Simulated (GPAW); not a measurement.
# Ti L₃-edge XANES of LiTi2O4 (Fd-3m)

What does one-electron theory with a core hole give for the Ti L₃ edge of LiTi2O4 (Fd-3m)?

Calculated with GPAW 26.7.0; X-ray absorption from dipole matrix elements to empty bands, plane-wave PAW LDA.

## (1) The starting structure

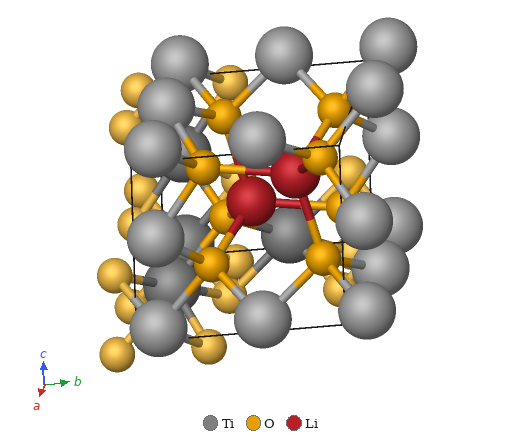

Start, viewed slightly off an axis; titanium grey, oxygen orange, lithium red. Some periodic images of atoms are drawn too.

## (2) The field without a hole

The ground state comes first: it tells whether the system has a gap, which decides how the excited electron is treated.

scf.py reads:

```python
import numpy as np
from ase import Atoms
from ase.parallel import parprint, paropen
from gpaw import GPAW, PW, FermiDirac, Mixer, MixerDif, setup_paths
from gpaw.test import gen
setup_paths.insert(0, '.')
gen('Ti', name='nch2p', xcname='LDA', corehole=(2, 1, 0), write_xml=True)
from gpaw.mpi import world
world.barrier()

atoms = Atoms('Ti4O8Li2',
    cell=[[0, 4.1955, 4.1955],
     [4.1955, 0, 4.1955],
     [4.1955, 4.1955, 0]],
    scaled_positions=[[0.125, 0.625, 0.125],
     [0.125, 0.125, 0.625],
     [0.625, 0.125, 0.125],
     [0.125, 0.125, 0.125],
     [0.36, 0.36, 0.92],
     [0.89, 0.33, 0.89],
     [0.36, 0.36, 0.36],
     [0.33, 0.89, 0.89],
     [0.36, 0.92, 0.36],
     [0.89, 0.89, 0.33],
     [0.92, 0.36, 0.36],
     [0.89, 0.89, 0.89],
     [0.75, 0.75, 0.75],
     [0.5, 0.5, 0.5]],
    pbc=True)
atoms.calc = calc = GPAW(legacy_gpaw=True, mode=PW(500), xc='LDA', setups={0: 'nch2p'},
    kpts={'size': (5, 5, 5), 'gamma': True}, occupations=FermiDirac(0.05),
    charge=0, mixer=Mixer(0.1, 5, 50), maxiter=150,
    convergence={'density': 0.0001}, txt='scf.txt')
energy = atoms.get_potential_energy() + calc.get_reference_energy()
ef = calc.get_fermi_level()
out = dict(energy=energy, fermi=ef, forces=atoms.get_forces().tolist())
parprint(f'all-electron energy {energy:.4f} eV, Fermi level {ef:.4f} eV')
ev = np.array([[calc.get_eigenvalues(k, s) for k in range(len(calc.get_ibz_k_points()))] for s in range(calc.get_number_of_spins())])
out['homo'], out['lumo'], out['counts'] = ev[ev < ef].max(), ev[ev > ef].min(), sorted(set((ev < ef).sum((0, 2)).tolist()))
out['filled'] = (ev[:, 0] < ef).sum(1).tolist()
import json
with paropen('out.json', 'w') as f:
    json.dump(out, f)
```

Launch:

```console
> OMP_NUM_THREADS=1 mpirun -n 4 gpaw python scf.py
```

Numbers of over 12 decimals in the logs are rounded to 6 here.

What it wrote:

```text
Input parameters:
  convergence: {density: 0.0001}
  kpts: {gamma: True,
         size: (5, 5, 5)}
  maxiter: 150
  mixer: {backend: pulay,
          beta: 0.1,
          method: separate,
          nmaxold: 5,
          weight: 50}
  mode: {ecut: 500.0,
         name: pw}
  occupations: {fixmagmom: False,
                name: fermi-dirac,
                width: 0.05}
  setups: {0: nch2p}

Initialize ...

[... PAW data sets ...]

Reference energy: -109318.278369  # eV

Spin-paired calculation

[... convergence settings ...]
Symmetries present (total): 6
  [... symmetry matrices ...]

125 k-points: 5 x 5 x 5 Monkhorst-Pack grid
19 k-points in the irreducible part of the Brillouin zone
       k-points in crystal coordinates                weights
   0:     0.00000000    0.00000000    0.00000000          1/125
   1:     0.00000000    0.20000000    0.00000000          2/125
   2:     0.00000000    0.40000000    0.00000000          2/125
   3:     0.20000000   -0.40000000    0.20000000          6/125
   4:     0.20000000    0.20000000    0.00000000          6/125
   5:     0.20000000    0.20000000    0.20000000          6/125
   6:     0.20000000    0.40000000    0.00000000          6/125
   7:     0.20000000    0.40000000    0.20000000          6/125
   8:     0.40000000   -0.20000000    0.00000000          6/125
   9:     0.40000000   -0.20000000    0.20000000         12/125
          ...
  18:     0.40000000    0.40000000    0.40000000          6/125

Wave functions: Plane wave expansion
  Cutoff energy: 500.000 eV
  Number of coefficients (min, max): 3719, 3768
  Pulay-stress correction: 0.000000 eV/Ang^3 (de/decut=0.000000)
  Using FFTW library
  Wavefunction extrapolation:
    Improved wavefunction reuse through dual PAW basis

Occupation numbers: Fermi-Dirac:
  width: 0.0500  # eV

Eigensolver
   Davidson(niter=2)

Densities:
  Coarse grid: 32*32*32 grid
  Fine grid: 64*64*64 grid
  Total Charge: 0.000000

Density mixing:
  Method: separate
  Backend: pulay
  Linear mixing parameter: 0.1
  old densities: 5
  Width of damping distribution: 1.1
  Damping of long wavelength oscillations: 50

[... Hamiltonian set-up ...]
Number of atoms: 14
Number of atomic orbitals: 92
Number of bands in calculation: 63
Number of valence electrons: 98
Bands to converge: occupied

... initialized

Initializing position-dependent things.

Density initialized from atomic densities
Creating initial wave functions:
  63 bands from LCAO basis set

                           O
                    O
                       Li
               O     O
                          O
                   O
                 Li O

        Ti   O
            Ti
              Ti
       Ti

Atomic positions and initial magnetic moments

Positions:
   0 Ti     3.146625    1.048875    3.146625    ( 0.0000,  0.0000,  0.0000)
   1 Ti     3.146625    3.146625    1.048875    ( 0.0000,  0.0000,  0.0000)
   2 Ti     1.048875    3.146625    3.146625    ( 0.0000,  0.0000,  0.0000)
   3 Ti     1.048875    1.048875    1.048875    ( 0.0000,  0.0000,  0.0000)
   4 O      5.370240    5.370240    3.020760    ( 0.0000,  0.0000,  0.0000)
   5 O      5.118510    7.467990    5.118510    ( 0.0000,  0.0000,  0.0000)
   6 O      3.020760    3.020760    3.020760    ( 0.0000,  0.0000,  0.0000)
[...]
11 O      7.467990    7.467990    7.467990    ( 0.0000,  0.0000,  0.0000)
  12 Li     6.293250    6.293250    6.293250    ( 0.0000,  0.0000,  0.0000)
  13 Li     4.195500    4.195500    4.195500    ( 0.0000,  0.0000,  0.0000)

Unit cell:
           periodic     x           y           z      points  spacing
  1. axis:    yes    0.000000    4.195500    4.195500    32     0.1514
  2. axis:    yes    4.195500    0.000000    4.195500    32     0.1514
  3. axis:    yes    4.195500    4.195500    0.000000    32     0.1514

  Lengths:   5.933333   5.933333   5.933333
  Angles:   60.000000  60.000000  60.000000

Effective grid spacing dv^(1/3) = 0.1652

iter:   1  -132.893879
iter:   2  -125.062760   -0.68  -0.94
iter:   3  -119.508880   +0.17  -1.05
iter:   4  -119.684508   -1.04  -1.43
iter:   5  -120.055006   -1.63  -1.41
iter:   6  -119.641329   -0.64  -1.61
iter:   7  -119.486562   -1.61  -1.93
iter:   8  -119.389085   -2.41  -2.09
iter:   9  -119.401112   -3.11  -2.65
iter:  10  -119.395424c  -4.27  -2.53
iter:  11  -119.385322c  -2.83  -2.59
iter:  12  -119.386096c  -3.34  -3.32
iter:  13  -119.386046c  -4.31  -3.62
iter:  14  -119.386070c  -4.68  -3.59
iter:  15  -119.386152c  -4.83  -3.90
iter:  16  -119.386051c  -5.45  -3.72
iter:  17  -119.386050c  -6.08  -4.14c
iter:  18  -119.386055c  -6.48  -4.26c
iter:  19  -119.386065c  -6.37  -4.24c
iter:  20  -119.386051c  -6.45  -4.07c
iter:  21  -119.386048c  -6.00  -4.31c
iter:  22  -119.386048c  -6.73  -4.91c
iter:  23  -119.386051c  -6.86  -5.00c
iter:  24  -119.386049c  -7.17  -4.61c
iter:  25  -119.386049c  -7.41c -5.05c

Converged after 25 iterations.

Dipole moment: (-5.646577, -5.646582, -5.646577) |e|*Ang

Energy contributions relative to reference atoms: (reference = -109318.278369)

Kinetic:       +107.998642
Potential:     -117.524023
External:        +0.000000
XC:            -110.136078
Entropy (-ST):   -0.040649
Local:           +0.295735
SIC:             +0.000000
--------------------------
Free energy:   -119.406373
Extrapolated:  -119.386049

Showing only first 2 kpts
 Kpt  Band  Eigenvalues  Occupancy
  0    47      3.44677    2.00000
  0    48      6.12603    2.00000
  0    49      6.12603    2.00000
  0    50      7.52164    0.00007

  1    47      3.41576    2.00000
  1    48      6.39410    1.99999
  1    49      6.39410    1.99999
  1    50      7.58078    0.00002

Fermi level: 7.00678

No gap
No difference between direct/indirect transitions

Forces in eV/Ang:
  0 Ti   -0.00000    0.00000   -0.00000
  1 Ti   -0.00000   -0.00000    0.00000
  2 Ti    0.00000   -0.00000   -0.00000
  3 Ti    0.00000    0.00000    0.00000
  4 O    -0.31003   -0.30997    0.30997
  5 O     0.30988   -0.30988    0.30988
  6 O     0.30997    0.31003    0.30997
[...]
11 O    -0.30997   -0.31003   -0.30997
 12 Li   -0.00000    0.00000   -0.00000
 13 Li    0.00000   -0.00000    0.00000
Scalar-relativistic atomic LDA calculation for Ti (Titanium, Z=22)
Core hole in 2p state (2p occupation: 6.0)
600 radial gridpoints.
|------------------------------------------------|
|------------------------------------------------|
[... the atom generator's iteration count ...]

Energy contributions:
-------------------------
Kinetic:     +858.169401
XC:           -40.035523
Potential:  -1669.760805
-------------------------
Total:       -851.626927

state      eigenvalue         ekin         rmax
-----------------------------------------------
1s^2.0 :  -178.412898   235.142209        0.046
2s^2.0 :   -19.674824    40.676506        0.270
2p^6.0 :   -16.315972    39.591103        0.219
3s^2.0 :    -2.287902     8.427789        0.869
3p^6.0 :    -1.425558     7.161594        0.900
3d^2.0 :    -0.164024     3.704740        0.977
4s^2.0 :    -0.168799     0.875365        2.882
4p^0.0 :    -0.056429     0.465286        3.811
-----------------------------------------------
(units: Bohr and Hartree)

Generating PAW setup
Kinetic energy of the core from tauc = 793.509929
Cutoffs:
rc(s)=2.400
rc(p)=2.000
rc(d)=2.000
rc(vbar)=1.800
rc(comp)=2.300
rc(nct)=2.400

Kinetic energy of the core states: 789.184048
Charge: 0.0
Core electrons: 10.0
Valence electrons: 12.0
Pseudo-core charge: 0.000001
Shape function alpha=1.890
Pseudo-electron charge 6.382666
state    eigenvalue         norm
--------------------------------
3s(2) :    -2.287902     0.302066
4s(2) :    -0.168799     0.990650
3p(6) :    -1.425558     0.436626
4p(0) :    -0.056429     0.981035
3d(2) :    -0.164024     0.588737
*d    :     0.835976
--------------------------------

Diagonalizing with gridspacing h=0.050

state   all-electron     PAW
-------------------------------
3s:      -2.287902    -2.288205
3p:      -1.425558    -1.426242
3d:      -0.164024    -0.164519
*f:                    0.065395
-------------------------------
all-electron energy -109437.6644 eV, Fermi level 7.0068 eV
```

Elapsed: 88 s, on 4 MPI ranks of Arm Neoverse N1, shared host; peak memory 0.3 GiB.

The mesh shows no gap, so the system is treated as a metal and the core electron is put at the Fermi level (neutral cell).

## (3) Spectrum without a core hole, Ti atom 1

Without a hole the spectrum is the empty density of states of the right symmetry on the absorber, weighted by matrix elements. It needs only the small cell and serves as the baseline. The data set with a hole of occupation 0 only carries the core orbital.

The absorber has 6 O at 1.98 Å (distorted octahedral, site symmetry -3m).

xas.py reads:

```python
import numpy as np
from ase import Atoms
from ase.parallel import parprint, paropen
from gpaw import GPAW, PW, FermiDirac, Mixer, MixerDif, setup_paths
from gpaw.test import gen
setup_paths.insert(0, '.')
gen('Ti', name='nch2p', xcname='LDA', corehole=(2, 1, 0), write_xml=True)
from gpaw.mpi import world
world.barrier()

atoms = Atoms('Ti4O8Li2',
    cell=[[0, 4.1955, 4.1955],
     [4.1955, 0, 4.1955],
     [4.1955, 4.1955, 0]],
    scaled_positions=[[0.125, 0.625, 0.125],
     [0.125, 0.125, 0.625],
     [0.625, 0.125, 0.125],
     [0.125, 0.125, 0.125],
     [0.36, 0.36, 0.92],
     [0.89, 0.33, 0.89],
     [0.36, 0.36, 0.36],
     [0.33, 0.89, 0.89],
     [0.36, 0.92, 0.36],
     [0.89, 0.89, 0.33],
     [0.92, 0.36, 0.36],
     [0.89, 0.89, 0.89],
     [0.75, 0.75, 0.75],
     [0.5, 0.5, 0.5]],
    pbc=True)
atoms.calc = calc = GPAW(legacy_gpaw=True, mode=PW(500), xc='LDA', setups={0: 'nch2p'},
    kpts={'size': (7, 7, 7), 'gamma': True}, occupations=FermiDirac(0.1),
    charge=0, mixer=Mixer(0.1, 5, 50), maxiter=150,
    convergence={'density': 0.0001}, txt='scf.txt')
energy = atoms.get_potential_energy() + calc.get_reference_energy()
ef = calc.get_fermi_level()
out = dict(energy=energy, fermi=ef, forces=atoms.get_forces().tolist())
parprint(f'all-electron energy {energy:.4f} eV, Fermi level {ef:.4f} eV')
ev = np.array([[calc.get_eigenvalues(k, s) for k in range(len(calc.get_ibz_k_points()))] for s in range(calc.get_number_of_spins())])
out['homo'], out['lumo'], out['counts'] = ev[ev < ef].max(), ev[ev > ef].min(), sorted(set((ev < ef).sum((0, 2)).tolist()))
out['filled'] = (ev[:, 0] < ef).sum(1).tolist()

from ase.units import Ha
from gpaw.xas import dipole_matrix_elements
nb = int(calc.get_number_of_electrons() / 2) + 111
top, nb = nb, nb + 8 + nb // 12
nscf = calc.fixed_density(kpts={'size': (7, 7, 7), 'gamma': True}, nbands=nb,
    convergence={'bands': top, 'eigenstates': 1e-5}, maxiter=60, txt='nscf.txt')
cell = atoms.cell.array
ops = [cell.T @ U.T @ np.linalg.inv(cell.T) for U in nscf.wfs.kd.symmetry.op_scc]
E = np.arange(-25, 34, 0.1)
fwhm = np.interp(E, [4, 25], [0.9, 3.5])
Y, X, zero, highest = 0, 0, 1e9, 1e9
for spin in range(nscf.get_number_of_spins()):
    wfs = nscf.wfs
    A = dipole_matrix_elements(wfs.setups[0])
    eps = np.zeros((wfs.kd.nibzkpts, nb))
    d = np.zeros((3, A.shape[1], wfs.kd.nibzkpts, nb), complex)
    for kpt in wfs.kpt_u:
        if kpt.s == spin and 0 in kpt.P_ani:
            eps[kpt.k] = kpt.eps_n * Ha
            d[:, :, kpt.k] = (kpt.weight * wfs.nspins / 2) ** 0.5 * np.inner(A, kpt.P_ani[0])
    world.sum(eps)
    world.sum(d)
    T = np.einsum('amkn,bmkn->abkn', d, d.conj()).real
    T = sum(np.einsum('ai,ijkn,bj->abkn', R, T, R) for R in ops) / len(ops)
    empty = eps > ef
    zero, highest = min(zero, eps[empty].min()), min(highest, eps[:, top - 1].min())
    lines = [(eps, T, empty)] if spin == 0 else lines + [(eps, T, empty)]
for eps, T, empty in lines:
    f = np.einsum('aakn->akn', T).reshape(3, -1)
    x = eps.ravel() - zero
    w = np.interp(x, E, fwhm) / 2.35482
    g = np.exp(-0.5 * ((E[:, None] - x) / w) ** 2) / (w * (2 * np.pi) ** 0.5)
    Y = Y + (f * empty.ravel()) @ g.T
    X = X + (f * ~empty.ravel()) @ g.T
out.update(E=E.round(2).tolist(), xas=Y.tolist(), xes=X.tolist(), zero=zero, valid=highest - zero, nk=len(eps), nb=nb)
for i in range(0, len(E), 10):
    parprint(f'{E[i]:7.2f}', *(f'{v:10.3e}' for v in Y[:, i]))
import json
with paropen('out.json', 'w') as f:
    json.dump(out, f)
```

Launch:

```console
> OMP_NUM_THREADS=1 mpirun -n 4 gpaw python xas.py
```

What it wrote:

```text
Input parameters:
  convergence: {density: 0.0001}
  kpts: {gamma: True,
         size: (7, 7, 7)}
  maxiter: 150
  mixer: {backend: pulay,
          beta: 0.1,
          method: separate,
          nmaxold: 5,
          weight: 50}
  mode: {ecut: 500.0,
         name: pw}
  occupations: {fixmagmom: False,
                name: fermi-dirac,
                width: 0.1}
  setups: {0: nch2p}

Initialize ...

[...]
*d    :     0.835976
--------------------------------

Diagonalizing with gridspacing h=0.050

state   all-electron     PAW
-------------------------------
3s:      -2.287902    -2.288205
3p:      -1.425558    -1.426242
3d:      -0.164024    -0.164519
*f:                    0.065395
-------------------------------
all-electron energy -109437.6650 eV, Fermi level 6.9997 eV
[...]
32.00  2.819e-04  2.819e-04  2.819e-04
  33.00  3.084e-04  3.084e-04  3.084e-04
[key lines of the parts left out:]
Converged after 19 iterations.
Dipole moment: (-5.643074, -5.643076, -5.643074) |e|*Ang
Free energy:   -119.465517
Fermi level: 6.99975
```

Elapsed: 7.2 min, on 4 MPI ranks; peak memory 0.61 GiB; 29 min of CPU time.

The Ti L₃ spectrum, Ti atom 1, no core hole (energy from the lowest empty level; intensity scaled to a mean of 1 over the first 20 eV):

| E (eV) | intensity |
| --- | --- |
| -2.0 | 0.00 |
| -0.5 | 0.23 |
| 1.0 | 6.78 |
| 2.5 | 0.59 |
| 4.0 | 4.84 |
| 5.5 | 0.13 |
| 7.0 | 0.23 |
| 8.5 | 0.09 |
| 10.0 | 0.20 |
| 11.5 | 0.25 |
| 13.0 | 0.22 |
| 14.5 | 0.35 |
| 16.0 | 0.35 |
| 17.5 | 0.24 |
| 19.0 | 0.27 |
| 20.5 | 0.35 |
| 22.0 | 0.36 |
| 23.5 | 0.32 |
| 25.0 | 0.28 |
| 26.5 | 0.25 |
| 28.0 | 0.21 |
| 29.5 | 0.23 |
| 31.0 | 0.30 |

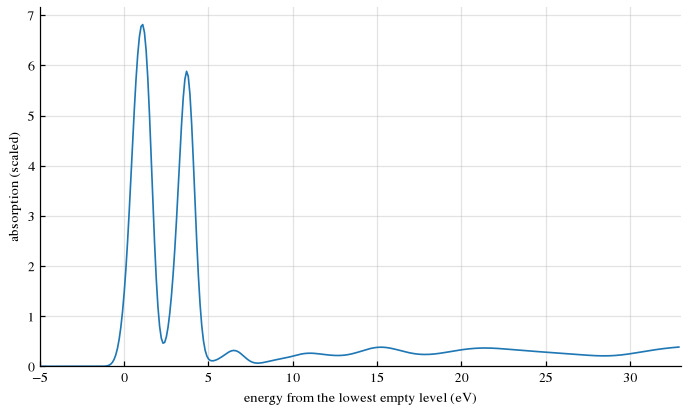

The Ti L₃ edge, Ti atom 1, no core hole: main maxima at 1.1, 3.7 and 15.2 eV.

Main maxima below 30 eV (height): 1.1 eV (6.81), 3.7 eV (5.88), 6.5 eV (0.32) and 15.2 eV (0.38). At an L edge the dipole rule selects empty d (and weakly s) states on the absorber, and the strong line at the onset measures the empty part of its d band. 2p–3d multiplets, which reshape such L edges, aren't in a one-electron spectrum.

The same matrix elements for filled bands give the Ti L₃ emission of Ti atom 1 (ground-state approximation; energy from the lowest empty level, largest value 1):

| E (eV) | emission |
| --- | --- |
| -24.0 | 0.00 |
| -22.5 | 0.00 |
| -21.0 | 0.00 |
| -19.5 | 0.07 |
| -18.0 | 0.00 |
| -16.5 | 0.00 |
| -15.0 | 0.00 |
| -13.5 | 0.00 |
| -12.0 | 0.00 |
| -10.5 | 0.00 |
| -9.0 | 0.01 |
| -7.5 | 0.37 |
| -6.0 | 0.97 |
| -4.5 | 0.35 |
| -3.0 | 0.01 |
| -1.5 | 0.03 |
| 0.0 | 0.82 |
| 1.5 | 0.00 |
| 3.0 | 0.00 |

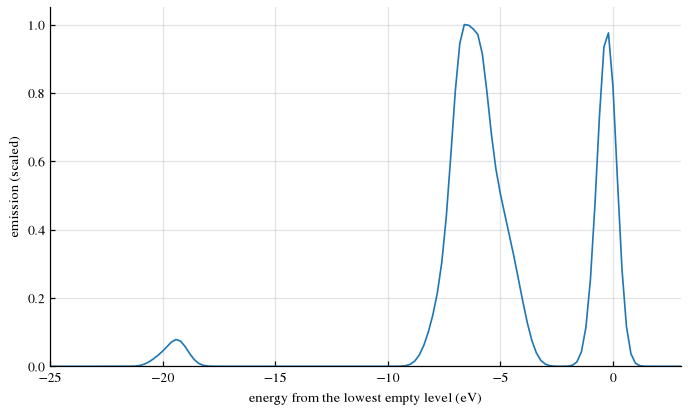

X-ray emission from the filled bands.

Emission maxima: -19.4 eV (0.08), -6.6 eV (1.00) and -0.2 eV (0.98).

## (4) Cell without a hole, the energy reference

The photon energy needs a difference of total energies, so the cell and mesh of the coming hole run are first run without a hole.

Edit scf.py of step 2 so:

```diff
@@ -30,3 +30,3 @@
 atoms.calc = calc = GPAW(legacy_gpaw=True, mode=PW(500), xc='LDA', setups={0: 'nch2p'},
-    kpts={'size': (5, 5, 5), 'gamma': True}, occupations=FermiDirac(0.05),
+    kpts={'size': (5, 5, 5), 'gamma': True}, occupations=FermiDirac(0.1),
     charge=0, mixer=Mixer(0.1, 5, 50), maxiter=150,
```

Launch:

```console
> OMP_NUM_THREADS=1 mpirun -n 4 gpaw python scf.py
```

What it wrote:

```text
Input parameters:
  convergence: {density: 0.0001}
  kpts: {gamma: True,
         size: (5, 5, 5)}
  maxiter: 150
  mixer: {backend: pulay,
          beta: 0.1,
          method: separate,
          nmaxold: 5,
          weight: 50}
  mode: {ecut: 500.0,
         name: pw}
  occupations: {fixmagmom: False,
                name: fermi-dirac,
                width: 0.1}
  setups: {0: nch2p}

Initialize ...

[...]
4s(2) :    -0.168799     0.990650
3p(6) :    -1.425558     0.436626
4p(0) :    -0.056429     0.981035
3d(2) :    -0.164024     0.588737
*d    :     0.835976
--------------------------------

Diagonalizing with gridspacing h=0.050

state   all-electron     PAW
-------------------------------
3s:      -2.287902    -2.288205
3p:      -1.425558    -1.426242
3d:      -0.164024    -0.164519
*f:                    0.065395
-------------------------------
all-electron energy -109437.6665 eV, Fermi level 6.9979 eV
[key lines of the parts left out:]
Converged after 27 iterations.
Dipole moment: (-5.645089, -5.645093, -5.645089) |e|*Ang
Free energy:   -119.465897
Fermi level: 6.99794
```

Run time: 91 s. Hardware: 4 MPI ranks; peak memory 0.31 GiB.

Reference energy: -109437.667 eV with the cores included.

(Continued in part 2 of 2.)

[Banner, clock and machine lines of the logs are left out without a mark of their own.]

[Logs are printed without paths, hosts, clocks, repeated set-up lines and the standing remarks that a program may print on its own settings, such as how far it seeks lower states.]

[Hosts, paths, dates, database ids (printed as entryN), source tags and the programs' standing remarks are cut or masked in the printed files.]

[Lists of maxima count a maximum above −3 eV only where it reaches 4 % of the highest in the window and stands out from its surroundings by 2 % of it (1.5 % where it reaches 55 %); shoulders and weaker maxima are passed over, and of the rest the first, up to two pre-edge ones and the few strongest are named.]
